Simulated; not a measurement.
# How many bands does the GW gap of InSe (layers cut from the bulk crystal) need?

How do accuracy and time trade against each other in G0W0 on InSe (layers cut from the bulk crystal)?

Calculated with an electronic-structure code; G0W0 on PBE, plane waves, PAW.

## (1) The starting structure

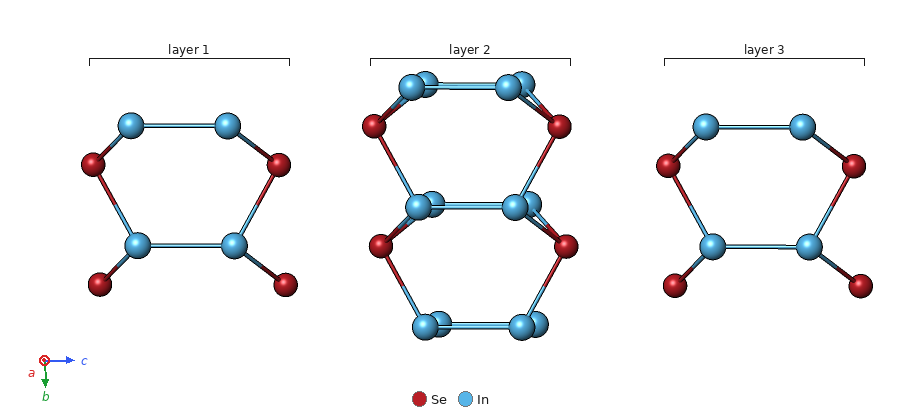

The starting structure, seen from the side, with the c axis across the page (selenium red, indium blue). 1×2×1 cells are drawn. Some periodic images of atoms are drawn too.

The cell holds 12 atoms: 6 Se and 6 In. Cell: a = 4.034 Å, b = 4.034 Å, c = 67.200 Å, α = 90.0°, β = 90.0°, γ = 120.0°. It derives from InSe. Regions: layer 1, 4 atoms (2 Se and 2 In); layer 2, 4 atoms (2 Se and 2 In); layer 3, 4 atoms (2 Se and 2 In). Vacuum lies along c.

The structure was relaxed with PBE-D3(BJ). The runs that relaxed it are not among those shown. The default PAW set here is soft_2. Its files were made with PBE. The Coulomb interaction is cut off across the vacuum.

## (2) 503 empty bands, screening to 38 eV

Now the one-shot GW correction: screening in the RPA, then the self-energy of the levels asked for.

input.yaml

```yaml
crystal:
  lattice:
    - [4.0343717176, 0.0, 0.0]
    - [-2.0171858588, 3.4938683957, 0.0]
    - [0.0, 0.0, 67.2]
  atoms:
    - { symbol: Se, position: [0.3333333333, 0.6666666667, 0.3362946616] }
    - { symbol: In, position: [0.6666666667, 0.3333333333, 0.3554941913] }
    - { symbol: In, position: [0.6666666667, 0.3333333333, 0.3970705408] }
    - { symbol: Se, position: [0.3333333333, 0.6666666667, 0.4162101768] }
    - { symbol: Se, position: [0.6666666667, 0.3333333333, 0.4601272497] }
    - { symbol: In, position: [0.0, 0.0, 0.4792241869] }
    - { symbol: In, position: [0.0, 0.0, 0.5207758131] }
    - { symbol: Se, position: [0.6666666667, 0.3333333333, 0.5398727503] }
    - { symbol: Se, position: [0.3333333333, 0.6666666667, 0.5837898232] }
    - { symbol: In, position: [0.6666666667, 0.3333333333, 0.6029294592] }
    - { symbol: In, position: [0.6666666667, 0.3333333333, 0.6445058087] }
    - { symbol: Se, position: [0.3333333333, 0.6666666667, 0.6637053384] }
  periodic: [true, true, false]
kpoints:
  mp_grid: { grid: [6, 6, 1] }
hamiltonian:
  xc: pbe
scf:
  occupations: { method: fixed }
gw:
  n_empty_bands: 503
  ecut_chi: 38
  qp_bands: [v4, c4]
  qp_kpoints: band_edges
  screening: { model: contour_deformation }
```

Command:

```sh
$ dft run input.yaml --threads 3 --pin off --max-ram 92160MiB --backend cuda --events-out ev --progress --plain --runs-dir out --devices 1 --max-vram 13GiB
```

Numbers of over 12 decimals in the logs are rounded to 6 here.

The program printed:

```text
GPUs: using 1 of 1 available (devices: 1).
Engine: dft, x86_64-unknown-linux-gnu
Pseudopotentials: kind: paw
Pseudopotential: Se, paw, valence charge 16, recommended cutoff 420 eV (normal), Se.paw
Pseudopotential: In, paw, valence charge 13, recommended cutoff 420 eV (normal), In.paw
Functional definition: PBE
  parameter kappa = 0.804
  parameter beta = 0.066725
  exchange = pbe_x(kappa = kappa, mu = beta*pi^2/3)
  correlation = pbe_c(beta = beta)
device memory: the entry about to start is reckoned to put 6.4 GiB on a device that reports 52.7 GiB free (of which the cap on the GPU budget leaves the run 13.0 GiB)
GPU FFT provider: cuFFT
GPU libraries: cuBLAS 13.8.2, cuFFT 12.4.0, cuSOLVER 12.3.4
Crystal: 12 atoms, lattice volume = 947.222 Å³
Basis set: ecut = 420 eV, 18573 PW (Γ)
Bands: 105, of which v1, the nominal top of the filled ones, is band 87 counted from 1 (86 counted from 0)
Symmetry: 12 space group operations
Space group: P-6m2 (ITA 187), of the structure as read, at distance tolerance 9.8e-5 Å
k-points: 7 of 36 (time reversal used)
Non-local potential: Se, projectors of the file, l = 0: 2, l = 1: 2, l = 2: 3, l = 3: 1
Non-local potential: In, projectors of the file, l = 0: 2, l = 1: 2, l = 2: 2, l = 3: 2
PAW form: soft (Blöchl's): semilocal exchange-correlation on the pseudo side does not see the compensation charge
PAW one-centre angular grid: Se, 590 points (default); XC on 64 Gauss nodes
PAW one-centre angular grid: In, 590 points (default); XC on 64 Gauss nodes
Initial density: superposition of atomic densities (neutral atoms: chi_scale 0, normalization atom), corrected by the library's trained network
Initial wavefunctions: pseudopotential atomic-orbital guess
GPU buffer pool allocated for 328050 grid points (all kernels)
GPU transforms: local potential and band sums: pruned to the plane-wave sphere, on 27×27×450
Functional: x = pbe(κ = 0.804, μ = 0.219515), c = pbe(β = 0.066725)
SCF iter   1: F=—  HF=-66407.690413 eV  |F-HF|=—  |Δ(HF+E_count)|=         —  Δρ=1.17e-3  dr2=8.26e-2  ethr=1.77e-3  ⟨swp⟩=6.4  Hψ=2666  notcnv=0  defer=109
preconditioner: auto → Resta (q_TF=auto, 2.057 Å⁻¹)  ε∞=1.9  [insulator: Δε(μ)=0.830 eV  Ē_g=13.927 eV  n_scr=170 (ndim 8)  ℏωp=12.9 eV  f_vac=0.626  ε∞_Penn≈1.9  vacuum switching on, ρ_ref=1.4e-2 e/Å³]
SCF iter   2: F=—  HF=-66407.703184 eV  |F-HF|=—  |Δ(HF+E_count)|=   1.28e-2  Δρ=1.21e-3  dr2=2.38e-1  ethr=4.74e-5  ⟨swp⟩=3.7  Hψ=1460  notcnv=0  defer=111
SCF iter   3: F=—  HF=-66407.681156 eV  |F-HF|=—  |Δ(HF+E_count)|=   2.20e-2  Δρ=3.55e-4  dr2=7.47e-3  ethr=4.74e-5  ⟨swp⟩=3.9  Hψ=794  notcnv=0  defer=112
SCF iter   4: F=—  HF=-66407.680942 eV  |F-HF|=—  |Δ(HF+E_count)|=   2.13e-4  Δρ=1.80e-4  dr2=3.86e-4  ethr=4.29e-6  ⟨swp⟩=2.6  Hψ=1030  notcnv=0  defer=112
SCF iter   5: F=—  HF=-66407.681189 eV  |F-HF|=—  |Δ(HF+E_count)|=   2.47e-4  Δρ=6.78e-5  dr2=3.60e-5  ethr=2.22e-7  ⟨swp⟩=3.1  Hψ=1244  notcnv=0  defer=112
SCF iter   6: F=—  HF=-66407.681224 eV  |F-HF|=—  |Δ(HF+E_count)|=   3.45e-5  Δρ=2.02e-5  dr2=5.92e-6  ethr=2.07e-8  ⟨swp⟩=2.9  Hψ=1295  notcnv=0  defer=111
SCF iter   7: F=—  HF=-66407.681229 eV  |F-HF|=—  |Δ(HF+E_count)|=   4.93e-6  Δρ=8.73e-6  dr2=1.79e-6  ethr=3.40e-9  ⟨swp⟩=2.6  Hψ=1122  notcnv=0  defer=111
SCF iter   8: F=—  HF=-66407.681229 eV  |F-HF|=—  |Δ(HF+E_count)|=   2.16e-7  Δρ=4.19e-6  dr2=7.19e-7  ethr=1.03e-9  ⟨swp⟩=2.6  Hψ=1146  notcnv=0  defer=111
SCF iter   9: F=—  HF=-66407.681229 eV  |F-HF|=—  |Δ(HF+E_count)|=   7.35e-8  Δρ=1.77e-6  dr2=1.06e-7  ethr=4.13e-10  ⟨swp⟩=2.7  Hψ=1001  notcnv=0  defer=111
SCF iter  10: F=-66407.681229 eV  HF=-66407.681229 eV  |F-HF|=3.99e-9  |Δ(HF+E_count)|=   3.42e-8  Δρ=5.37e-7  dr2=8.57e-9  ethr=5.75e-11  ⟨swp⟩=19.9  Hψ=4069  notcnv=0
SCF 1 converged in 10 iterations: F = -66407.681229 eV  dr2 = 8.57e-9
  greatest PAW one-centre occupation: 1.000 electrons in one spin orbital (limit 2), on the Se atom at site 7 (counted from 0), in its partial waves of l = 2
device memory: the entry about to start is reckoned to put 7.2 GiB (of the 7.5 GiB reckoned in all, the device holds 0.3 GiB already) on a device that reports 48.4 GiB free (of which the cap on the GPU budget leaves the run 12.7 GiB)
NSCF: frozen V_eff on 7 k-points
the band table was solved once the SCF had ended and its energy, with any forces and stress, was formed, with the checks that follow a solve (3516 applications of the Hamiltonian). They found nothing against the state; the energy, forces and stress were not computed again (output.eigenvalues in the input reference)
device memory: the entry about to start is reckoned to put 12.6 GiB on a device that reports 48.8 GiB free (of which the cap on the GPU budget leaves the run 13.0 GiB)
NSCF: frozen V_eff on 7 k-points
G₀W₀ screening: q 1/7
[... further progress lines ...]
SCF converged after 10 iterations
Free energy (F): -66407.681229 eV
Harris-Foulkes:  -66407.681229 eV  (|F-HF|=3.99e-9)
Internal energy: -66407.681229 eV  (E = F + TS)
E sigma→0 (E₀):  -66407.681229 eV
Fermi energy:    -5.538262 eV
--- Per-component energies (eV) ---
  E_band       = -4909.500974
  E_kinetic    = 2166.626031
  E_local      = -1684663.392907  (includes V_loc(G=0)·N_el)
  E_nonlocal   = -1371.173185
  E_hartree    = 840324.425555
  E_xc         = -1915.472519
  E_vxc        = -1182.526647  (∫ρ·V_xc dr)
  E_paw        = -36398.214569  (= ΣΔE_a)
  E_vpaw       = -507.862692  (= ΣTr[D̂ρ^β])
  E_aug_tail   = -0.003455  (compensation charges beyond the density's cutoff)
  E_ewald      = 815449.523819
  E_smearing   = -0.000000  (= −TS)
  E_closure    = 0.000000  (closes the sum)
  Σ components = -66407.681229   (vs F -66407.681229, Δ=0.00e0)
--- Band table (eV; the first three rows and the last of 7) ---
  k-point 0: bands = [... 83 lower, -6.3549, -6.3549, -6.0889, -5.5383, -4.6964, -4.1491, -3.7289, -3.1744, ... 14 higher]
  k-point 1: bands = [... 83 lower, -6.5940, -6.2062, -5.8834, -5.5691, -3.6055, -3.4456, -3.2569, -2.5363, ... 14 higher]
  k-point 2: bands = [... 83 lower, -7.0305, -6.4531, -6.3524, -6.2369, -3.6814, -3.6726, -3.4244, -3.4052, ... 14 higher]
  k-point 6: bands = [... 83 lower, -7.2452, -7.0905, -6.9739, -6.8616, -3.5440, -3.4292, -3.4048, -2.9372, ... 14 higher]
  ° read free of the cell's end (the report's vacuum.weakly_bound_levels)
--- G₀W₀: contour deformation, 7 samples at zero and on the imaginary axis and 2 off it, 36 q-points, 503 empty bands' worth ---
  eigenvalues of the whole cell's RPA ε∞ on this k-mesh (on a slab, of 1 + 4πα/V) = 1.3252, 3.7598, 3.7598; static W/v taken at q = 0 is 0.360788
  gw.qp_kpoints: band_edges: 7 of 7 stored k-points solved, in 1 pass; an edge of the gap read off the rows below is read off those points alone
    ik  band        ε_KS         Σx   Σc(E_QP)       V_xc       Z   E_QP_lin       E_QP  E_QP is
     0    84     -6.3549   -17.9552     2.1099   -15.6931  0.7484    -6.5077    -6.5071  root
     0    85     -6.3549   -17.9552     2.1099   -15.6931  0.7484    -6.5077    -6.5071  root
     0    86     -6.0889   -15.2512     1.4288   -13.6054  0.7375    -6.3132    -6.3059  root
     0    87     -5.5383   -15.2174     1.1356   -14.0837  0.7578    -5.5364    -5.5364  root
     0    88     -4.6964   -10.6781    -2.4346   -13.6100  0.7794    -4.1954    -4.1991  root
     0    89     -4.1491   -10.8767    -2.4356   -13.9757  0.7611    -3.4955    -3.4858  root
     0    90     -3.7289   -10.7037    -2.7547   -14.1972  0.7626    -2.9990    -2.9901  root
     0    91     -3.1744    -8.3563    -3.3151   -12.3153  0.7748    -2.5296    -2.5305  root
     1    84     -6.5940   -17.7742     2.1676   -15.4242  0.7466    -6.7773    -6.7764  root
     1    85     -6.2062   -15.6015     1.7312   -13.5964  0.7439    -6.4834    -6.4801  root
     1    86     -5.8834   -15.9352     1.6406   -14.0771  0.7471    -6.1027    -6.1010  root
     1    87     -5.5691   -16.2203     1.5290   -14.5665  0.7563    -5.6942    -5.6939  root
     1    88     -3.6055   -10.9989    -2.8294   -14.5876  0.7703    -2.8296    -2.8461  root
     1    89     -3.4456   -10.8041    -2.8817   -14.4944  0.7622    -2.6326    -2.6369  root
     1    90     -3.2569   -10.9468    -2.9902   -14.7798  0.7619    -2.4053    -2.4141  root
     1    91     -2.5363    -7.5302    -3.4894   -11.6104  0.7641    -1.9429    -1.9455  root
     2    84     -7.0305   -17.4897     2.2913   -14.9632  0.7412    -7.2674    -7.2657  root
     2    85     -6.4531   -15.5624     1.7502   -13.5359  0.7441    -6.7316    -6.7293  root
     2    86     -6.3524   -15.5958     1.7037   -13.6208  0.7448    -6.6259    -6.6237  root
     2    87     -6.2369   -15.6008     1.6363   -13.7344  0.7520    -6.4683    -6.4669  root
     2    88     -3.6814    -7.2173    -3.1481   -10.7595  0.7807    -3.2837    -3.2873  root
     2    89     -3.6726    -8.9736    -3.0824   -12.6755  0.7754    -3.0431    -3.0530  root
     2    90     -3.4244    -9.0812    -3.1000   -12.8453  0.7670    -2.7543    -2.7603  root
     2    91     -3.4052    -9.7818    -3.1011   -13.6443  0.7631    -2.6218    -2.6439  root
[...]
6    84     -7.2452   -16.8203     2.5182   -13.9898  0.7144    -7.5616    -7.5575  root
     6    85     -7.0905   -14.8446     1.7177   -12.8034  0.7523    -7.4169    -7.4140  root
     6    86     -6.9739   -15.0674     1.7275   -13.0116  0.7452    -7.3061    -7.3021  root
     6    87     -6.8616   -15.6173     1.8523   -13.4776  0.7446    -7.1514    -7.1490  root
     6    88     -3.5440    -7.2717    -3.0530   -10.6950  0.7745    -3.1703    -3.1737  root
     6    89     -3.4292    -6.9534    -3.0569   -10.3295  0.7701    -3.1068    -3.1101  root
     6    90     -3.4048    -7.1147    -3.0962   -10.5083  0.7771    -3.1055    -3.1073  root
     6    91     -2.9372   -10.0970    -3.2998   -14.2336  0.7620    -2.0636    -2.1003  root
```

Wall time 79 s (1 × NVIDIA H100 80GB HBM3 (shared by 6 runs) with 3 threads of AMD EPYC 7R13 (Zen 3), shared host); peak memory 3.2 GiB; 2 min of CPU time.

This step gave:

```
bands summed                                 : 590
plane waves in the screening matrix          : 463
q-points in the mesh                         : 36
G0W0 gap on the mesh                         : 1.337 eV
k of the valence top                         : 0, 0, 0
k of the conduction bottom                   : 0, 0, 0
starting gap on the mesh                     : 0.8419 eV
Z at the valence top                         : 0.7578
Z at the conduction bottom                   : 0.7794
least direct G0W0 gap on the computed points : 1.337 eV
```

The gap on the mesh goes from 0.84 eV to 1.34 eV, a correction of +0.50 eV. Between the two edge states, bare exchange in place of the xc potential would open the gap by 4.07 eV, and correlation takes back 3.57 eV.

## (3) 1259 empty bands, screening to 70 eV

Another rung: the empty bands reach about as high as the screening cutoff, so the two stay in balance.

input.yaml, as its differences from that of step 2:

```diff
@@ -25,5 +25,6 @@
   occupations: { method: fixed }
+  convergence: { dr2_threshold: 1.0e-10 }
 gw:
-  n_empty_bands: 503
-  ecut_chi: 38
+  n_empty_bands: 1259
+  ecut_chi: 70.0
   qp_bands: [v4, c4]
```

The program printed:

```text
GPUs: using 1 of 1 available (devices: 1).
[...]
GPU FFT provider: cuFFT
GPU libraries: cuBLAS 13.8.2, cuFFT 12.4.0, cuSOLVER 12.3.4
Crystal: 12 atoms, lattice volume = 947.222 Å³
Basis set: ecut = 420 eV, 18573 PW (Γ)
Bands: 105, of which v1, the nominal top of the filled ones, is band 87 counted from 1 (86 counted from 0)
Symmetry: 12 space group operations
[...]
k-points: 7 of 36 (time reversal used)
[...]
GPU buffer pool allocated for 328050 grid points (all kernels)
[...]
SCF iter   1: F=—  HF=-66407.690413 eV  |F-HF|=—  |Δ(HF+E_count)|=         —  Δρ=1.17e-3  dr2=8.26e-2  ethr=1.77e-3  ⟨swp⟩=6.4  Hψ=2666  notcnv=0  defer=109
[...]
SCF iter  14: F=-66407.681229 eV  HF=-66407.681229 eV  |F-HF|=1.02e-9  |Δ(HF+E_count)|=  1.89e-10  Δρ=2.18e-8  dr2=1.31e-11  ethr=1.00e-12  ⟨swp⟩=20.1  Hψ=4062  notcnv=0
SCF 1 converged in 14 iterations: F = -66407.681229 eV  dr2 = 1.31e-11
[...]
NSCF: frozen V_eff on 7 k-points
[...]
G₀W₀ screening: q 1/7
[... further progress lines ...]
SCF converged after 14 iterations
Free energy (F): -66407.681229 eV
[...]
Internal energy: -66407.681229 eV  (E = F + TS)
E sigma→0 (E₀):  -66407.681229 eV
Fermi energy:    -5.538263 eV
[...]
--- Band table (eV; the first three rows and the last of 7) ---
  k-point 0: bands = [... 83 lower, -6.3549, -6.3549, -6.0889, -5.5383, -4.6964, -4.1491, -3.7289, -3.1744, ... 14 higher]
  k-point 1: bands = [... 83 lower, -6.5940, -6.2062, -5.8834, -5.5691, -3.6055, -3.4456, -3.2569, -2.5363, ... 14 higher]
  k-point 2: bands = [... 83 lower, -7.0305, -6.4530, -6.3524, -6.2369, -3.6814, -3.6726, -3.4244, -3.4052, ... 14 higher]
  k-point 6: bands = [... 83 lower, -7.2452, -7.0904, -6.9739, -6.8616, -3.5440, -3.4293, -3.4047, -2.9372, ... 14 higher]
  ° read free of the cell's end (the report's vacuum.weakly_bound_levels)
[...]
`?` marks the rows in doubt; gw_qp.tsv's column doubts and the gw_qp event give each row's grounds
[...]
0    84     -6.3549   -17.9552     1.8064   -15.6931  0.7425    -6.8165    -6.8106  root
     0    85     -6.3549   -17.9552     1.8064   -15.6931  0.7425    -6.8165    -6.8106  root
     0    86     -6.0889   -15.2512     1.1521   -13.6054  0.7328    -6.5692    -6.5826  root
     0    87     -5.5383   -15.2174     0.8494   -14.0837  0.7525    -5.8240    -5.8226  root
     0    88     -4.6964   -10.6781    -2.6991   -13.6100  0.7758    -4.4629    -4.4636  root
     0    89     -4.1491   -10.8768    -2.7106   -13.9757  0.7569    -3.7791    -3.7608  root
     0    90     -3.7289   -10.7037    -3.0685   -14.1972  0.7584    -3.2950    -3.3040  root ?
     0    91     -3.1744    -8.3563    -3.5614   -12.3153  0.7728    -2.7804    -2.7767  root
     1    84     -6.5940   -17.7742     1.8712   -15.4242  0.7408    -7.0793    -7.0727  root
     1    85     -6.2062   -15.6015     1.4545   -13.5963  0.7394    -6.7514    -6.7568  root ?
[...]
6    88     -3.5440    -7.2717    -3.2237   -10.6950  0.7733    -3.3435    -3.3444  root
     6    89     -3.4293    -6.9534    -3.2008   -10.3295  0.7690    -3.2531    -3.2539  root
     6    90     -3.4047    -7.1147    -3.2454   -10.5083  0.7760    -3.2561    -3.2566  root
     6    91     -2.9372   -10.0970    -3.6148   -14.2336  0.7591    -2.4060    -2.4154  root
```

The job ended after 3.4 min (1 × NVIDIA H100 80GB HBM3 (shared by 6 runs) with 3 threads; peak memory 6.7 GiB; 5.3 min of CPU time).

This step gave:

```yaml
bands_summed: 1346
plane_waves_in_the_screening_matrix: 1261
q_points_in_the_mesh: 36
g0w0_gap_on_the_mesh: 1.359 eV
k_of_the_valence_top: 0, 0, 0
k_of_the_conduction_bottom: 0, 0, 0
starting_gap_on_the_mesh: 0.8419 eV
z_at_the_valence_top: 0.7525
z_at_the_conduction_bottom: 0.7758
least_direct_g0w0_gap_on_the_computed_points: 1.359 eV
```

Against the run with 6×6×1 mesh, 503 empty bands, screening to 38 eV, the gap moves by +0.02 eV.

## (4) The runs together

Times are wall times on 1 × NVIDIA H100 80GB HBM3 (shared by 6 runs) with 3 threads of AMD EPYC 7R13 (Zen 3), shared host, good to a factor of about two.

```
 mesh        files            frequency  bands summed  cutoff (eV)  start (eV)  G0W0 (eV)     time  host memory (GiB)
6×6×1  default PAW  contour deformation           590           38       0.842      1.337     79 s                3.2
6×6×1  default PAW  contour deformation          1346           70       0.842      1.359  3.4 min                6.7
```

How the two edges are built up, in eV (the quasiparticle level is the starting level plus Σx plus Σc less Vxc):

```
       run               edge  start      Σx     Σc     Vxc     Z     QP
 590 bands        valence top  -5.54  -15.22   1.14  -14.08  0.76  -5.54
 590 bands  conduction bottom  -4.70  -10.68  -2.43  -13.61  0.78  -4.20
1346 bands        valence top  -5.54  -15.22   0.85  -14.08  0.75  -5.82
1346 bands  conduction bottom  -4.70  -10.68  -2.70  -13.61  0.78  -4.46
```

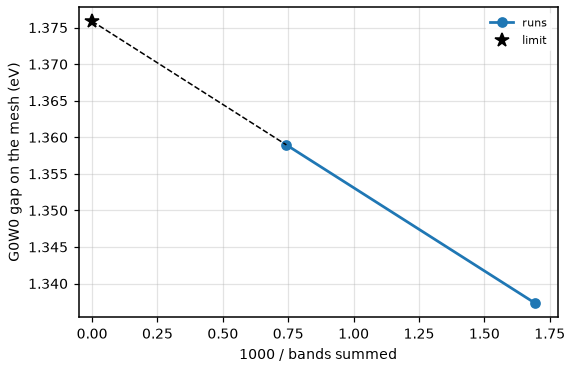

The gap against one over the number of bands; the dashed line carries the two highest rungs to the limit.

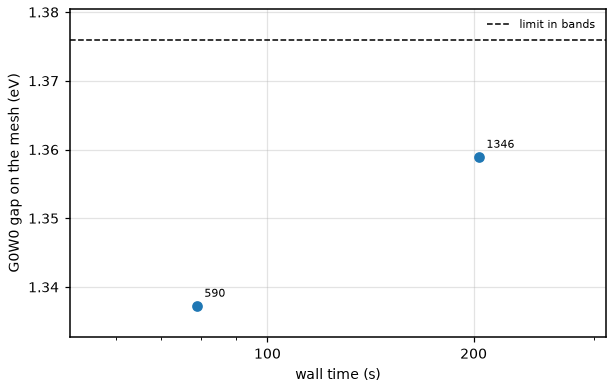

Result against wall time.

## (5) Results

```yaml
590_bands_38_ev: 1.337 eV
1346_bands_70_ev: 1.359 eV
estimated_limit_in_bands_and_cutoff: 1.38 eV
mesh_and_start: 6×6×1, PBE
```

In words: A line in one over the bands through the two rungs gives 1.38 eV, +0.02 eV from the top rung; with two points alone it is an unchecked estimate. The rungs stand 0.04 eV (590 bands) and 0.02 eV (1346 bands) from it. From 590 to 1346 bands the gap moves by +0.02 eV while the time grows 2.6-fold. Σc changes by −0.29 eV at the valence top and −0.26 eV at the conduction bottom, so the levels themselves move more than the gap between them. The 6×6×1 mesh misses a band edge: over a band path and its finer mesh (run apart) the PBE gap is 0.78 eV, so the G0W0 gap over the zone may lie about 0.06 eV below its value on the mesh. The mesh in the plane is coarse for a sheet; gap and any exciton binding can still move on denser ones. The many-body steps are scalar-relativistic: spin-orbit coupling is not in them.

[Paths, hosts, dates, memory and timing lines, banners, echoed tables and standing remarks are left out of the program output.]

[Logs are printed without paths, hosts, clocks, repeated set-up lines and the standing remarks that a program may print on its own settings, such as how far it seeks lower states.]

[Runs of the session that timed out or met a known fault of the program may be left out.]

[Cells called generated may have been cut or substituted from an entry of the Crystallography Open Database or the Materials Project.]

[Hosts, paths, dates, database ids (printed as entryN), source tags and the programs' standing remarks are cut or masked in the printed files.]
